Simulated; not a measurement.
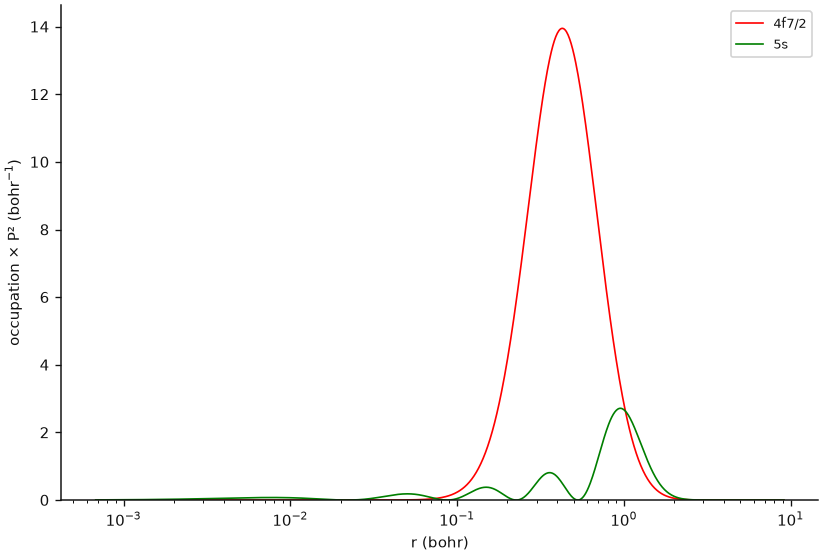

System: the tungsten ion W⁺, configuration [Xe] 4f13 5d4 6s2 (4f5/2: 5, 4f7/2: 8, 5d3/2: 4). Level of theory: Dirac Kohn-Sham, BLYP, spin-unpolarised, spherical densities, finite nucleus. Computed with the in-house radial solver.

```
Z 74
configuration [Xe] 4f5 4f8 5d4 5d0 6s2
relativity Dirac
functional b88,lyp
spin unpolarised
j_filling energy
nucleus finite rms 5.3658 fm
c 137.035999084
```

The plot shows the radial probability densities P² (large components) of 5s and 4f7/2, each times its occupation.

Describe it and give its main numbers.

Answer. 4f7/2: outer maximum at 0.427 bohr, ⟨r⟩ = 0.594 bohr, 0 nodes, eigenvalue −51.0 eV; 5s: outer maximum at 0.954 bohr, ⟨r⟩ = 1.05 bohr, 4 nodes, eigenvalue −92.8 eV.

Cost: the run behind this took 0.23 s (wall time) on one thread (processor not recorded).
